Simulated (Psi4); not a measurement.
**HBr (hydrogen bromide) at TPSSh/cc-pVTZ**

Aim: the vertical ionisation energy of HBr (hydrogen bromide) at TPSSh/cc-pVTZ, from 2 runs. 

Program for the calculation: Psi4 1.11.

**What was measured.**

NIST CCCBDB quotes, for the gas: dipole moment 0.83 D.

The runs below are set against these values where they give the same quantity.

## (1) The system as given

The species is HBr (2 atoms), meant as a singlet with charge 0. As SMILES, `Br`. The coordinates come from a PBE0-D4/def2-TZVP relaxation.

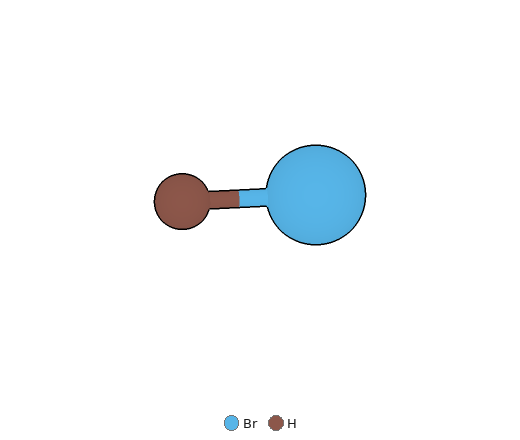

The structure, seen from a chosen angle (bromine blue, hydrogen brown).

## (2) Energy and forces at TPSSh/cc-pVTZ

File run.py:

```python
import psi4

psi4.set_memory('2200 MB')
psi4.set_num_threads(1)
psi4.core.set_output_file('run.log', False)

geom = psi4.geometry("""
0 1
Br
H 1 1.420474
symmetry c1
no_reorient
no_com
""")

options = {'puream': True, 'e_convergence': 1e-09, 'd_convergence': 1e-08, 'scf_type': 'pk', 'dft_radial_points': 99, 'dft_spherical_points': 590}
psi4.set_options(options)

e, wfn = psi4.gradient('tpssh/cc-pVTZ', molecule=geom, return_wfn=True)
psi4.oeprop(wfn, 'MULLIKEN_CHARGES', 'DIPOLE', 'LOWDIN_CHARGES', title='TPSSH')
print('gradient / Eh bohr^-1')
print(e.np.round(6))
print(f'energy = {wfn.energy():.10f} Eh')
```

On the command line:

```
python run.py
```

run.log:

```text
[...]
  Running in c1 symmetry.
[...]
  Nuclear repulsion =   13.038747892217669
[...]
  Multiplicity = 1
[...]
  Nalpha       = 18
  Nbeta        = 18
[...]
    Number of basis functions: 57
[...]
   @RKS iter   1: -2574.44533144654270   -1.17389e+00   2.08908e-02 DIIS/ADIIS
[...]
   @RKS iter   9: -2574.72021264676277   -9.09495e-13   2.87696e-09 DIIS
[...]
    Orbital Energies [Eh]
    ---------------------
    Doubly Occupied:
       1A   -482.575685     2A    -62.289502     3A    -56.076076
       4A    -56.072422     5A    -56.072422     6A     -8.633100
       7A     -6.454297     8A     -6.442304     9A     -6.442304
      10A     -2.578571    11A     -2.574995    12A     -2.574995
      13A     -2.565753    14A     -2.565753    15A     -0.774322
      16A     -0.434089    17A     -0.296613    18A     -0.296613
[...]
  @RKS Final Energy: -2574.72021264676277
   => Energetics <=
    Nuclear Repulsion Energy =             13.0387478922176694
    One-Electron Energy =               -3608.1678716209230515
    Two-Electron Energy =                1102.9884373188049267
    DFT Exchange-Correlation Energy =     -82.5795262368620513
    Empirical Dispersion Energy =           0.0000000000000000
    VV10 Nonlocal Energy =                  0.0000000000000000
    Total Energy =                      -2574.7202126467627750
[...]
  -Total Gradient:
     Atom            X                  Y                   Z
    ------   -----------------  -----------------  -----------------
       1       -0.000000000000     0.000000000001     0.001017030173
       2       -0.000000000000    -0.000000000000    -0.001014269411
[...]
 Multipole Moments:
 ------------------------------------------------------------------------------------
     Multipole            Electronic (a.u.)      Nuclear  (a.u.)        Total (a.u.)
 ------------------------------------------------------------------------------------
 L = 1.  Multiply by 2.5417464519 to convert [e a0] to [Debye]
 Dipole X            :         -0.0000000            0.0000000           -0.0000000
 Dipole Y            :         -0.0000000            0.0000000           -0.0000000
 Dipole Z            :         -1.0988249            1.4657920            0.3669670
 Magnitude           :                                                    0.3669670
[...]
  Mulliken Charges: (a.u.)
   Center  Symbol    Alpha    Beta     Spin     Total
       1    BR    17.55634 17.55634  0.00000 -0.11268
       2     H     0.44366  0.44366  0.00000  0.11268
   Total alpha = 18.00000, Total beta = 18.00000, Total charge =  0.00000
  Lowdin Charges: (a.u.)
   Center  Symbol    Alpha    Beta     Spin     Total
       1    BR    17.42644 17.42644  0.00000  0.14712
       2     H     0.57356  0.57356  0.00000 -0.14712
  Total alpha = 18.00000, Total beta = 18.00000, Total charge =  0.00000
```

On the terminal:

```text
gradient / Eh bohr^-1
[[-0.        0.        0.001017]
 [-0.       -0.       -0.001014]]
energy = -2574.7202126468 Eh
```

It took 58 s on 1 thread of Intel Xeon at 2.70GHz, shared host; peak memory 1.5 GiB.

## (3) The doublet cation

File brh.xyz:

```xyz
2
BrH
Br    -0.603220     0.217960    -0.305050
H      0.603220    -0.217960     0.305050
```

File run_ase.py:

```python
import numpy as np
from ase.calculators.psi4 import Psi4
from ase.io import read

a = read('brh.xyz')
calc = Psi4(atoms=a, method='tpssh', basis='cc-pVTZ', memory='2200MB', num_threads=1, charge=1, multiplicity=2, label='psi4-calc', reference='uks')
calc.psi4.set_options({'puream': True, 'e_convergence': 1e-09, 'd_convergence': 1e-08, 'scf_type': 'pk', 'dft_radial_points': 99, 'dft_spherical_points': 590, 'maxiter': 100})
a.calc = calc

forces = a.get_forces()
print(f'energy: {a.get_potential_energy():.6f} eV')
print('forces / eV A^-1')
print(np.round(forces, 5))
```

On the command line:

```
python run_ase.py
```

psi4-calc.dat:

```text
[...]
  Running in c1 symmetry.
[...]
  Nuclear repulsion =   13.038750007487819
[...]
  Multiplicity = 2
[...]
  Nalpha       = 18
  Nbeta        = 17
[...]
    Number of basis functions: 57
[...]
   @UKS iter   1: -2574.12656541829165   -8.55121e-01   1.81143e-02 DIIS/ADIIS
[...]
   @UKS iter  10: -2574.28880238453985   -9.54969e-12   6.16000e-09 DIIS
[...]
   @S^2 Observed:                7.535647533E-01
[...]
    Orbital Energies [Eh]
    ---------------------
    Alpha Occupied:
       1A   -482.974710     2A    -62.684908     3A    -56.474261
       4A    -56.469870     5A    -56.465972     6A     -9.028154
       7A     -6.853149     8A     -6.842082     9A     -6.829344
      10A     -2.977468    11A     -2.976296    12A     -2.966386
      13A     -2.958467    14A     -2.956989    15A     -1.151951
      16A     -0.770443    17A     -0.690356    18A     -0.637417
    Alpha Virtual:
      19A     -0.310603    20A     -0.093279    21A     -0.039581
      22A     -0.012763    23A     -0.011304    24A     -0.009612
      25A      0.008200    26A      0.009645    27A      0.012305
[...]
  @UKS Final Energy: -2574.28880238453985
   => Energetics <=
    Nuclear Repulsion Energy =             13.0387500074878186
    One-Electron Energy =               -3594.3276244804910675
    Two-Electron Energy =                1089.3033199019953372
    DFT Exchange-Correlation Energy =     -82.3032478135325221
    Empirical Dispersion Energy =           0.0000000000000000
    VV10 Nonlocal Energy =                  0.0000000000000000
    Total Energy =                      -2574.2888023845403040
[...]
 Multipole Moments:
 ------------------------------------------------------------------------------------
     Multipole            Electronic (a.u.)      Nuclear  (a.u.)        Total (a.u.)
 ------------------------------------------------------------------------------------
 L = 1.  Multiply by 2.5417464519 to convert [e a0] to [Debye]
 Dipole X            :         -0.7447836            1.2449295            0.5001459
 Dipole Y            :          0.2691108           -0.4498273           -0.1807165
 Dipole Z            :         -0.3766391            0.6295643            0.2529252
 Magnitude           :                                                    0.5888765
[...]
  -Total Gradient:
     Atom            X                  Y                   Z
    ------   -----------------  -----------------  -----------------
       1        0.014306617242    -0.005169374845     0.007234895378
       2       -0.014304270495     0.005168526901    -0.007233708621
[...]
```

Standard output:

```text
energy: -70049.966340 eV
forces / eV A^-1
[[-0.73568  0.26582 -0.37203]
 [ 0.73556 -0.26578  0.37197]]
```

Wall time 60 s (1 thread of Intel Xeon at 2.70GHz, shared host); peak memory 1.5 GiB.

## (4) Outcome

At TPSSh/cc-pVTZ:

```
                                          quantity           value
                         singlet HBr: total energy  -2574.72021 Eh
                        singlet HBr: dipole moment          0.93 D
                          singlet HBr: HOMO energy        -8.07 eV
                          singlet HBr: LUMO energy        -0.62 eV
                        singlet HBr: HOMO–LUMO gap         7.45 eV
             singlet HBr: largest force on an atom      0.052 eV/Å
                      doublet cation: total energy  -2574.28880 Eh
doublet cation: HOMO energy (highest over α and β)       -16.92 eV
 doublet cation: LUMO energy (lowest over α and β)       -15.37 eV
                              doublet cation: ⟨S²⟩           0.754
          doublet cation: largest force on an atom      0.866 eV/Å
vertical ionisation energy (to the doublet cation)       11.739 eV
```

In words: Removing an electron at fixed nuclei costs 11.74 eV (1133 kJ/mol). −ε(HOMO) before ionisation, 8.07 eV, is 3.67 eV below this ionisation energy. At TPSSh/cc-pVTZ: The measured dipole moment is 0.83 D (NIST CCCBDB); the computed value is 0.10 D (12 %) too high.
